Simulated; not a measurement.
# V_C-H in MgB2C2 (Pnnm), charge +2

Wanted: the geometry of V_C-H at charge +2 in MgB2C2 (Pnnm), and the states that it brings. We take a cell of 80 host atoms with 1 C taken out and 1 H put in.

Program: an electronic-structure code. Level of theory: plane-wave PAW DFT, PBEsol, r2SCAN and LDA; relaxation and single points of a defect supercell at fixed charge in a uniform background. Results are calculated unless marked as measured.

## (1) Set-up

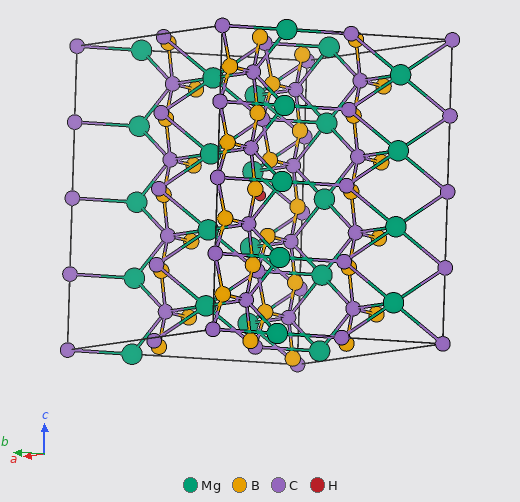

Start, viewed from a free direction; magnesium teal, boron orange, carbon purple, hydrogen red. Some periodic images of atoms are drawn too.

The cell holds 80 atoms: 16 Mg, 32 B, 31 C and 1 H. Its edges and angles: a = 8.529 Å, b = 8.529 Å, c = 11.064 Å, α = 90.0°, β = 90.0°, γ = 65.6°. It derives from MgB2C2 (space group Pnnm). Nearest the centre at fractional (0.497, 0.283, 0.625): H80 at 0.13 Å, B45 at 1.57 Å, B71 at 1.59 Å, B52 at 1.59 Å, Mg63 at 2.32 Å, Mg44 at 2.32 Å, Mg42 at 2.40 Å, C76 at 2.72 Å. The cell carries charge +2.

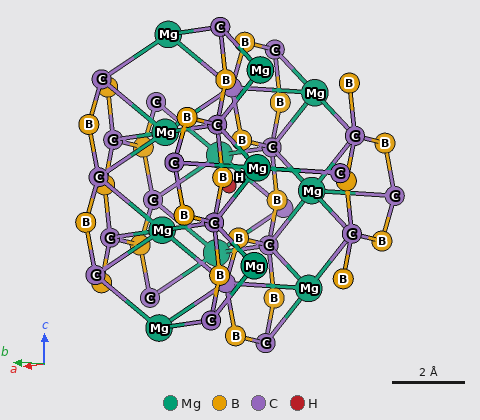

The atoms within 5 Å of the centre.

Structure file:

```xyz
80
Lattice="4.6170 7.1710 0.0000 -4.6170 7.1710 0.0000 0.0000 0.0000 11.0636" Properties=species:S:1:pos:R:3 pbc="T T T"
Mg   -2.3085    3.5855    1.3829
Mg    2.3085    3.5855    1.3829
Mg    0.0000    0.0000    0.0000
Mg    0.0000    7.1710    0.0000
B    -0.5350    5.2320    1.3829
B    -0.5350   12.4030    1.3829
B     0.5350    1.9390    1.3829
B     0.5350    9.1100    1.3829
B    -1.7735    8.8175    0.0000
B     2.8435    8.8175    0.0000
B    -2.8435    5.5245    0.0000
B     1.7735    5.5245    0.0000
C    -0.9958    1.5835    1.3829
C    -0.9958    8.7545    1.3829
C     0.9958    5.5875    1.3829
C     0.9958   12.7585    1.3829
C    -1.3128    5.1690    0.0000
C     3.3043    5.1690    0.0000
C    -3.3043    9.1730    0.0000
C     1.3128    9.1730    0.0000
Mg   -2.3085    3.5855    4.1488
Mg    2.3085    3.5855    4.1488
Mg    0.0000    0.0000    2.7659
Mg    0.0000    7.1710    2.7659
B    -0.5350    5.2320    4.1488
B    -0.5350   12.4030    4.1488
B     0.5350    1.9390    4.1488
B     0.5350    9.1100    4.1488
B    -1.7735    8.8175    2.7659
B     2.8435    8.8175    2.7659
B    -2.8435    5.5245    2.7659
B     1.7735    5.5245    2.7659
C    -0.9958    1.5835    4.1488
C    -0.9958    8.7545    4.1488
C     0.9958    5.5875    4.1488
C     0.9958   12.7585    4.1488
C    -1.3128    5.1690    2.7659
C     3.3043    5.1690    2.7659
C    -3.3043    9.1730    2.7659
C     1.3128    9.1730    2.7659
Mg   -2.3085    3.5855    6.9147
Mg    2.3085    3.5855    6.9147
Mg    0.0000    0.0000    5.5318
Mg    0.0000    7.1710    5.5318
B    -0.5350    5.2320    6.9147
B    -0.5350   12.4030    6.9147
B     0.5350    1.9390    6.9147
B     0.5350    9.1100    6.9147
B    -1.7735    8.8175    5.5318
B     2.8435    8.8175    5.5318
B    -2.8435    5.5245    5.5318
B     1.7735    5.5245    5.5318
C    -0.9958    1.5835    6.9147
C    -0.9958    8.7545    6.9147
C     0.9958   12.7585    6.9147
C    -1.3128    5.1690    5.5318
C     3.3043    5.1690    5.5318
C    -3.3043    9.1730    5.5318
C     1.3128    9.1730    5.5318
Mg   -2.3085    3.5855    9.6806
Mg    2.3085    3.5855    9.6806
Mg    0.0000    0.0000    8.2977
Mg    0.0000    7.1710    8.2977
B    -0.5350    5.2320    9.6806
B    -0.5350   12.4030    9.6806
B     0.5350    1.9390    9.6806
B     0.5350    9.1100    9.6806
B    -1.7735    8.8175    8.2977
B     2.8435    8.8175    8.2977
B    -2.8435    5.5245    8.2977
B     1.7735    5.5245    8.2977
C    -0.9958    1.5835    9.6806
C    -0.9958    8.7545    9.6806
C     0.9958    5.5875    9.6806
C     0.9958   12.7585    9.6806
C    -1.3128    5.1690    8.2977
C     3.3043    5.1690    8.2977
C    -3.3043    9.1730    8.2977
C     1.3128    9.1730    8.2977
H     1.1176    5.6208    6.9147
```

Known beforehand: the electronic dielectric constant, (10.49, 6.47, 9.37), and the static one, (15.98, 10.31, 13.23), computed on the host (DFPT, PBEsol).

The cell's shortest repeat is 8.5 Å.

The run is spin-polarised, with the moment locked to 1 μB.

## (2) Relaxation, PBEsol

The atoms start from small random displacements, which break the site symmetry. Forces are taken at the zone centre alone. The cell holds 2 electrons fewer than the neutral one, with a uniform background that keeps it neutral on the whole. The electron count is odd, so at least one spin is unpaired; this run locks the moment at 1 μB.

Input file qp2_M1.relax/input.yaml:

```yaml
crystal:
  lattice:
    - [4.61704896, 7.1710112, 0.0]
    - [-4.61704896, 7.1710112, 0.0]
    - [0.0, 0.0, 2.76589616]
  atoms:
    - { symbol: Mg, position: [0.0, 0.5, 0.5] }
    - { symbol: Mg, position: [0.5, 0.0, 0.5] }
    - { symbol: Mg, position: [0.0, 0.0, 0.0] }
    - { symbol: Mg, position: [0.5, 0.5, 0.0] }
    - { symbol: B, position: [0.30686491, 0.42274145, 0.5] }
    - { symbol: B, position: [0.80686491, 0.92274145, 0.5] }
    - { symbol: B, position: [0.19313509, 0.07725855, 0.5] }
    - { symbol: B, position: [0.69313509, 0.57725855, 0.5] }
    - { symbol: B, position: [0.42274145, 0.80686491, 0.0] }
    - { symbol: B, position: [0.92274145, 0.30686491, 0.0] }
    - { symbol: B, position: [0.07725855, 0.69313509, 0.0] }
    - { symbol: B, position: [0.57725855, 0.19313509, 0.0] }
    - { symbol: C, position: [0.00257364, 0.21824658, 0.5] }
    - { symbol: C, position: [0.50257364, 0.71824658, 0.5] }
    - { symbol: C, position: [0.49742636, 0.28175342, 0.5] }
    - { symbol: C, position: [0.99742636, 0.78175342, 0.5] }
    - { symbol: C, position: [0.21824658, 0.50257364, 0.0] }
    - { symbol: C, position: [0.71824658, 0.00257364, 0.0] }
    - { symbol: C, position: [0.28175342, 0.99742636, 0.0] }
    - { symbol: C, position: [0.78175342, 0.49742636, 0.0] }
  supercell: [1, 1, 4]
  defects:
    - { vacancy: 54 }
    - { interstitial: { symbol: H, position: [0.512938, 0.270882, 0.625] } }
total_charge: 2
basis:
  ecutwfc: 420
  xc_grid: 2
hamiltonian:
  xc: pbesol
kpoints:
  mp_grid: { grid: [1, 1, 1] }
magnetization:
  spin_polarized: true
  initial_magnetization: 1
  spin_locking: { lock_magnetization: hard }
scf:
  occupations: { method: fixed }
  max_iter: 80
output:
  forces: true
  charged_corrections:
    epsilon: [10.49, 6.47, 9.37]
    static_epsilon: [15.98, 10.31, 13.23]
    defect_position: [0.497092, 0.282568, 0.625]
relax:
  f_tol: 0.02
  max_steps: 80
  random_displacement: { seed: 5004 }
checkpoint:
  write: "../qp2_M1.relax.run"
  compress: false
  write_wavefunctions: true
  write_every: 100000
```

On the command line:

```bash
dft run input.yaml --threads 4 --pin off --max-ram 6594MiB --backend cpu --events-out ev --progress --plain --runs-dir out
```

Numbers of over 12 decimals in the logs are rounded to 6 here.

Log:

```text
[... repeated set-up lines and file paths are left out, and long positions are rounded to six places ...]
Engine: dft, x86_64-unknown-linux-gnu
Pseudopotentials: kind: paw
Pseudopotential: Mg, paw, valence charge 10, recommended cutoff 420 eV (normal), Mg.paw
Pseudopotential: B, paw, valence charge 3, recommended cutoff 420 eV (normal), B.paw
Pseudopotential: C, paw, valence charge 4, recommended cutoff 420 eV (normal), C.paw
Pseudopotential: H, paw, valence charge 1, recommended cutoff 420 eV (normal), H.paw
Functional definition: PBEsol
  exchange = pbesol_x
  correlation = pbesol_c
Crystal: 80 atoms, lattice volume = 732.606 Å³
Basis set: ecut = 420 eV, 14317 PW (Γ), exchange–correlation on 120×120×150 points (8 copies of the dense FFT grid, shifted against one another)
Bands: 270, of which v1, the nominal top of the filled ones, is band 190 counted from 1 (189 counted from 0)
Symmetry: 1 space group operations
k-points: 1
Non-local potential: Mg, projectors of the file, l = 0: 3, l = 1: 2, l = 2: 1
Non-local potential: B, projectors of the file, l = 0: 2, l = 1: 2, l = 2: 1
Non-local potential: C, projectors of the file, l = 0: 2, l = 1: 2, l = 2: 1
Non-local potential: H, projectors of the file, l = 0: 2, l = 1: 1
PAW form: soft (Blöchl's): semilocal exchange-correlation on the pseudo side does not see the compensation charge
PAW frozen core: Mg, regenerated for the run's functional, and the local potential with it (the file was generated under x = pbe(κ = 0.804, μ = 0.219515), c = pbe(β = 0.066725))
PAW frozen core: B, regenerated for the run's functional, and the local potential with it (the file was generated under x = pbe(κ = 0.804, μ = 0.219515), c = pbe(β = 0.066725))
PAW frozen core: C, regenerated for the run's functional, and the local potential with it (the file was generated under x = pbe(κ = 0.804, μ = 0.219515), c = pbe(β = 0.066725))
PAW one-centre angular grid: Mg, 110 points (default); XC on 64 Gauss nodes
PAW one-centre angular grid: B, 110 points (default); XC on 64 Gauss nodes
PAW one-centre angular grid: C, 110 points (default); XC on 64 Gauss nodes
PAW one-centre angular grid: H, 110 points (default); XC on 64 Gauss nodes
Initial density: superposition of atomic densities (chi_scale 0.1, normalization cell, long waves kept (reshape's long-wave potential 0.11 eV rms))
Starting moments: Σ|m| = 1 μB on 80 of 80 sites
Initial wavefunctions: pseudopotential atomic-orbital guess
Functional: x = pbesol(κ = 0.804, μ = 0.123457), c = pbesol(β = 0.046)
SCF iter   1: F=—  HF=-43197.574032 eV  |F-HF|=—  |Δ(HF+E_count)|=         —  Δρ=5.71e-2 (↑5.60e-2 ↓5.71e-2)  dr2=1.17e2  dr2_m=4.67e-2  M=1.000 μB ∫|m|=1.007 μB  β_m=0.30  ethr=3.10e-3  ⟨swp⟩=5.0  Hψ=1720  notcnv=0  defer=156
preconditioner: auto → Resta (q_TF=auto, 2.444 Å⁻¹)  ε∞=3.8  [insulator: Δε(μ)=0.286 eV  Ē_g=13.075 eV  n_scr=194 (ndim 8)  ℏωp=21.7 eV  f_vac=0.000  ε∞_Penn≈3.8]
spin=Collinear: Resta preconditioning applied to the charge; magnetization (m = ρ↑ − ρ↓) channel mixes plain (no charge-response kernel on spin).
SCF iter   2: F=—  HF=-43175.161755 eV  |F-HF|=—  |Δ(HF+E_count)|=    2.24e1  Δρ=3.62e-2 (↑3.56e-2 ↓3.62e-2)  dr2=4.52e1  dr2_m=2.15e-2  M=1.000 μB ∫|m|=1.016 μB  β_m=0.53  ethr=3.10e-3  ⟨swp⟩=2.0  Hψ=804  notcnv=0  defer=156
SCF iter   3: F=—  HF=-43160.299979 eV  |F-HF|=—  |Δ(HF+E_count)|=    1.49e1  Δρ=7.76e-3 (↑7.76e-3 ↓7.57e-3)  dr2=2.27e0  dr2_m=1.29e-2  M=1.000 μB ∫|m|=1.146 μB  β_m=0.65  ethr=3.10e-3  ⟨swp⟩=2.5  Hψ=742  notcnv=0  defer=154
SCF iter   4: F=—  HF=-43159.778695 eV  |F-HF|=—  |Δ(HF+E_count)|=   5.21e-1  Δρ=2.67e-3 (↑2.67e-3 ↓2.49e-3)  dr2=5.74e-1  dr2_m=1.62e-3  M=1.000 μB ∫|m|=1.164 μB  β_m=0.66  ethr=5.98e-4  ⟨swp⟩=3.0  Hψ=755  notcnv=0  defer=156
SCF iter   5: F=—  HF=-43159.716368 eV  |F-HF|=—  |Δ(HF+E_count)|=   6.23e-2  Δρ=1.36e-3 (↑1.36e-3 ↓1.15e-3)  dr2=1.05e-1  dr2_m=1.35e-3  M=1.000 μB ∫|m|=1.200 μB  β_m=0.72  ethr=1.51e-4  ⟨swp⟩=3.0  Hψ=576  notcnv=0  defer=157
SCF iter   6: F=—  HF=-43159.717176 eV  |F-HF|=—  |Δ(HF+E_count)|=   8.08e-4  Δρ=6.16e-4 (↑6.16e-4 ↓5.09e-4)  dr2=1.75e-2  dr2_m=3.10e-4  M=1.000 μB ∫|m|=1.206 μB  β_m=0.72  ethr=2.77e-5  ⟨swp⟩=2.5  Hψ=669  notcnv=0  defer=157
SCF iter   7: F=—  HF=-43159.718541 eV  |F-HF|=—  |Δ(HF+E_count)|=   1.37e-3  Δρ=2.46e-4 (↑2.46e-4 ↓1.90e-4)  dr2=2.28e-3  dr2_m=6.73e-5  M=1.000 μB ∫|m|=1.212 μB  β_m=0.77  ethr=4.61e-6  ⟨swp⟩=2.0  Hψ=585  notcnv=0  defer=157
SCF iter   8: F=—  HF=-43159.719276 eV  |F-HF|=—  |Δ(HF+E_count)|=   7.35e-4  Δρ=9.01e-5 (↑9.01e-5 ↓6.66e-5)  dr2=2.24e-4  dr2_m=1.09e-5  M=1.000 μB ∫|m|=1.213 μB  β_m=0.83  ethr=6.02e-7  ⟨swp⟩=2.0  Hψ=656  notcnv=0  defer=157
SCF iter   9: F=—  HF=-43159.719367 eV  |F-HF|=—  |Δ(HF+E_count)|=   9.15e-5  Δρ=2.71e-5 (↑2.37e-5 ↓2.71e-5)  dr2=3.18e-5  dr2_m=8.64e-7  M=1.000 μB ∫|m|=1.213 μB  β_m=0.78  ethr=5.92e-8  ⟨swp⟩=2.0  Hψ=637  notcnv=0  defer=157
SCF iter  10: F=—  HF=-43159.719370 eV  |F-HF|=—  |Δ(HF+E_count)|=   2.74e-6  Δρ=8.58e-6 (↑8.58e-6 ↓7.97e-6)  dr2=1.89e-6  dr2_m=1.95e-7  M=1.000 μB ∫|m|=1.213 μB  β_m=0.80  ethr=2.64e-9  ⟨swp⟩=4.0  Hψ=1253  notcnv=0
[...]
relax step   6: F+E_penalty+E_count = -43167.27909774 eV  Δ(F+E_penalty+E_count) = -3.302e-2 eV  max|allowed force component| = 3.292e-1 eV/Å  Δτ_max = 0.1111 Å  (5 SCF iters, dr2 threshold 7.64e-5 eV, accepted)
relax step   7: F+E_penalty+E_count = -43167.29195725 eV  Δ(F+E_penalty+E_count) = -1.286e-2 eV  max|allowed force component| = 1.076e-1 eV/Å  Δτ_max = 0.0759 Å  (5 SCF iters, dr2 threshold 4.21e-5 eV, accepted)
relax step   8: F+E_penalty+E_count = -43167.29181377 eV  Δ(F+E_penalty+E_count) = +1.435e-4 eV  max|allowed force component| = 6.933e-2 eV/Å  Δτ_max = 0.0751 Å  (7 SCF iters, dr2 threshold 1.24e-6 eV, rejected (line search))
relax step   9: F+E_penalty+E_count = -43167.29195890 eV  Δ(F+E_penalty+E_count) = -1.647e-6 eV  max|allowed force component| = 1.075e-1 eV/Å  Δτ_max = 0.0000 Å  (8 SCF iters, accepted)
relax step  10: F+E_penalty+E_count = -43167.29169135 eV  Δ(F+E_penalty+E_count) = +2.675e-4 eV  max|allowed force component| = 7.053e-2 eV/Å  Δτ_max = 0.0756 Å  (7 SCF iters, dr2 threshold 1.23e-6 eV, rejected (line search))
[...]
relax step  11: F+E_penalty+E_count = -43167.29814346 eV  Δ(F+E_penalty+E_count) = -6.185e-3 eV  max|allowed force component| = 1.971e-2 eV/Å  Δτ_max = 0.0369 Å  (7 SCF iters, accepted)
NSCF: frozen V_eff on 1 k-points
the band table was solved once a step of the walk had ended and its energy, with any forces and stress, was formed, with the checks that follow a solve (2532 applications of the Hamiltonian). They found nothing against the state; [...]
SCF converged after 7 iterations
Stability checked in part: among states of this total moment the steps that led to this state did not find it unstable. No probe was made; neither looks for a lower state of another moment (fixed_total_moment; see scf.lower_state_search)
Magnetization: 1.0000 μB (190.0000 up, 189.0000 down)
Absolute magnetization: 1.1228 μB (∫|ρ↑−ρ↓|, with the PAW one-centre terms)
Spin contamination: 0.0032 ħ² per cell (⟨S²⟩ above its minimum at these occupations)
Per-site moments (μB) at R_I (Å): [(0.000819359, 0.949525), (-6.907981325427151e-5, 0.947574), (0.000961095, 0.949169), [... 77 left out ...]
Free energy (F): -43167.298143 eV
Harris-Foulkes:  -43167.298143 eV  (|F-HF|=2.79e-9)
Internal energy: -43167.298143 eV  (E = F + TS)
E sigma→0 (E₀):  -43167.298143 eV
Fermi energy:    8.382102 (↑ 8.382102, ↓ 7.699118) eV
--- Per-component energies (eV) ---
  E_band       = -4911.549671
  E_kinetic    = 5586.533198
  E_local      = -30354.424074  (includes V_loc(G=0)·N_el)
  E_nonlocal   = 2745.435376
  E_hartree    = 10743.359702
  E_xc         = -2976.729468
  E_vxc        = -3674.319771  (∫ρ·V_xc dr)
  E_paw        = -9858.312465  (= ΣΔE_a)
  E_vpaw       = -701.491728  (= ΣTr[D̂ρ^β])
  E_aug_tail   = -0.001054  (compensation charges beyond the density's cutoff)
  E_ewald      = -19055.226020
  E_core_change = 2.066662  (= ΣΔE_core)
  E_smearing   = -0.000000  (= −TS)
  E_closure    = -0.000000  (closes the sum)
  E_deformation_potential = 32.953341  (in the stress; not in F)
  Σ components = -43167.298143   (vs F -43167.298143, Δ=0.00e0)
--- Forces (eV/Å), atoms counted from 1 ---
  atom   1  Mg    -0.00176689    -0.00141614    -0.00118014
  atom   2  Mg     0.00045707    -0.00197702     0.00034881
  [... 39 atoms left out ...]
  atom  42  Mg    -0.01493692     0.00357708     0.00006899
  [... 1 atom left out ...]
  atom  44  Mg    -0.00392331    -0.00131408     0.00450395
  atom  45  B      0.00575619     0.00722025     0.00524783
  [... 6 atoms left out ...]
  atom  52  B      0.01257485    -0.00463666     0.01971395
  [... 3 atoms left out ...]
  atom  56  C     -0.00141521    -0.00301428    -0.00401149
  [... 6 atoms left out ...]
  atom  63  Mg     0.00386396    -0.00097168    -0.00012087
  [... 7 atoms left out ...]
  atom  71  B     -0.00818333    -0.00174356     0.00508532
  [... 4 atoms left out ...]
  atom  76  C      0.00345544    -0.00104400     0.00071191
  atom  77  C     -0.00560994     0.00565355    -0.00201915
  [... 2 atoms left out ...]
  atom  80  H     -0.00225220    -0.01072132     0.01721881
  max |Σ_I F_I| component: 3.74e-5 eV/Å
--- Charged-cell corrections in eV (Makov–Payne, q = +2.000 e, ε = [15.980, 10.310, 13.230]) ---
  F (periodic)     = -43167.298143  (uncorrected; the corrections below are reported, never added to it)
  E_corr1          = +0.682712  (monopole, q²α_M/2ε̄L, of the cell on which ε is isotropic)
  F Makov-Payne    = -43166.615431  (F + E_corr1; no measured alignment; for a localised charge, not one spread in a band: unchecked)
  no potential alignment in this run, which stands beside a crystal: run the host's input off dft write-host-input, and read the two finished runs by dft place-levels (neither reads a slab, a wire or a sheet, whose cell leaves a vacuum)
--- Band table (eV) ---
  k-point 0 ↑: bands = ["-66.9110", "-66.8571", "-66.8570", "-66.7909", [... 262 left out ...] "17.1112", "17.1903", "17.3130", "17.3621"]
  k-point 0 ↓: bands = ["-66.9061", "-66.8571", "-66.8562", "-66.7902", [... 262 left out ...] "17.1331", "17.2132", "17.3465", "17.3850"]
--- Relaxed structure (11 steps of the walk, 9 accepted, 0 SCFs on fresh bases) ---
  F+E_penalty+E_count = -43167.29814346 eV   max|allowed force component| = 1.971e-2 eV/Å
  atoms:
    - { symbol: Mg, position: [-0.001034, 0.498687, 0.124700] }
    - { symbol: Mg, position: [0.499795, -0.001595, 0.124438] }
    [... 39 atoms left out ...]
    - { symbol: Mg, position: [0.505156, -0.009455, 0.625589] }
    [... 1 atom left out ...]
    - { symbol: Mg, position: [0.497875, 0.506483, 0.498848] }
    - { symbol: B, position: [0.290659, 0.458828, 0.625252] }
    [... 6 atoms left out ...]
    - { symbol: B, position: [0.603259, 0.180864, 0.469739] }
    [... 3 atoms left out ...]
    - { symbol: C, position: [0.220032, 0.502344, 0.498346] }
    [... 6 atoms left out ...]
    - { symbol: Mg, position: [0.501093, 0.501891, 0.750955] }
    [... 7 atoms left out ...]
    - { symbol: B, position: [0.573734, 0.181358, 0.760343] }
    [... 4 atoms left out ...]
    - { symbol: C, position: [0.220652, 0.505325, 0.751391] }
    - { symbol: C, position: [0.718548, 0.001497, 0.750283] }
    [... 2 atoms left out ...]
    - { symbol: H, position: [0.483441, 0.244070, 0.661979] }
```

The job ended after 62 s (4 threads of Intel Xeon Platinum 8375C at 2.90GHz (Ice Lake), shared host; peak memory 1.5 GiB).

Relaxation path:

```csv
step,energy less that of the first step (eV),largest force component (eV/Å)
1,0.0000,6.0255
2,-5.5176,2.7169
3,-7.2792,0.9111
4,-7.4277,0.4766
5,-7.5267,0.5284
6,-7.5597,0.3292
7,-7.5726,0.1076
8,-7.5724,0.0693
9,-7.5726,0.1075
10,-7.5723,0.0705
11,-7.5788,0.0197
```

Relaxation steps 8, 10 were tried and not accepted.

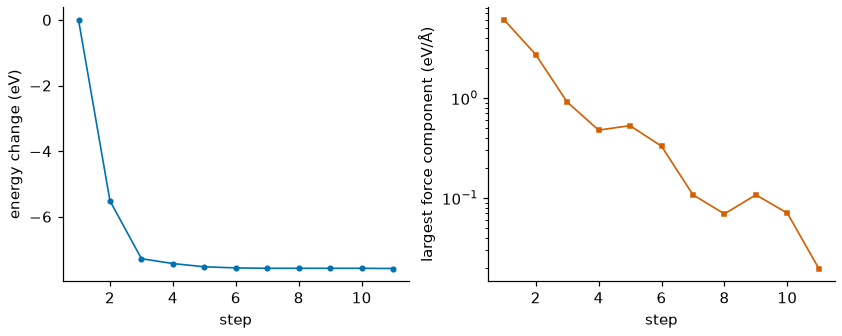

Energy and largest force along the relaxation.

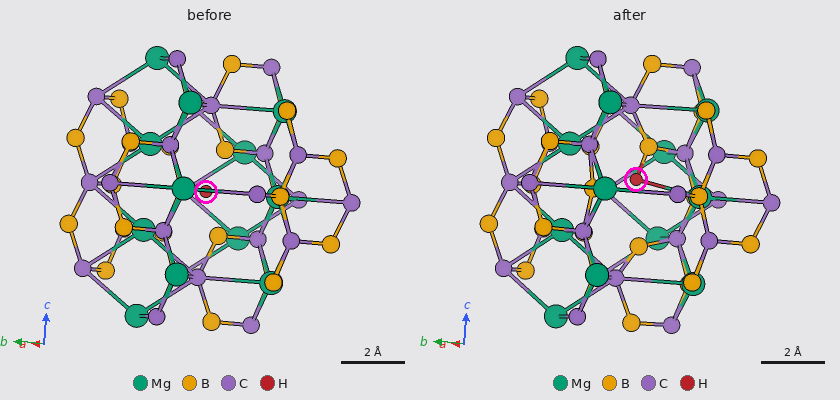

Before and after: the atoms that start within 5 Å of the centre. H80, which moves most, is ringed if it is among them.

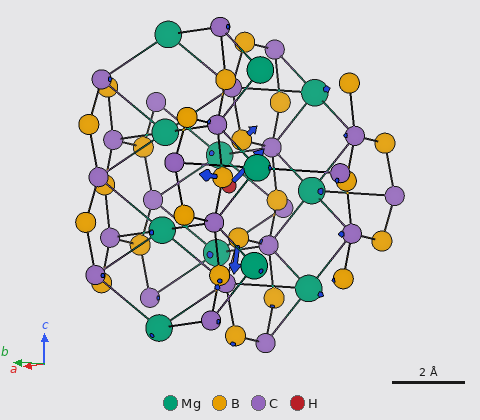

Displacements in the relaxation from the typed sites near the centre, exaggerated, the mean shift taken out; the longest in the cell stands for 0.57 Å.

The atoms that moved most (Å, from the sites as typed, ahead of the random displacement, the mean shift of all atoms taken out):

```csv
atom,dx,dy,dz,length
H80,-0.012,-0.402,0.407,0.572
B52,0.177,0.100,-0.337,0.394
B45,-0.241,0.145,0.001,0.281
B71,0.039,-0.108,0.113,0.161
Mg61,0.063,-0.058,0.031,0.091
Mg22,0.043,-0.058,-0.030,0.079
C58,-0.006,0.077,-0.003,0.077
Mg43,0.050,0.057,-0.003,0.076
```

The largest force component ends at 0.0197 eV/Å, within the tolerance of 0.02 eV/Å. The energy fell by 7.58 eV, counted from the randomly displaced start.

Neighbours of the ideal centre at the end:

```csv
atom,distance (Å)
H80,0.566
B71,1.717
B45,1.780
B52,1.968
Mg63,2.344
Mg44,2.368
Mg42,2.463
C57,2.713
C56,2.719
C76,2.723
C77,2.736
```

Neighbours of the added atoms: H80: B71 1.31, B45 1.93, Mg42 2.13 Å.

(Part 1 of 2 ends here.)

[Logs are printed without paths, hosts, clocks, repeated set-up lines and the standing remarks that a program may print on its own settings, such as how far it seeks lower states.]

[Hosts, paths, dates, database ids (printed as entryN), source tags and the programs' standing remarks are cut or masked in the printed files.]

[A defect's name tells the site on which it was built; relaxed atoms can leave that site.]

[For some hosts the program warned that the k-mesh of the response run may be too coarse for force constants and the static dielectric constant; such warnings are not shown here.]
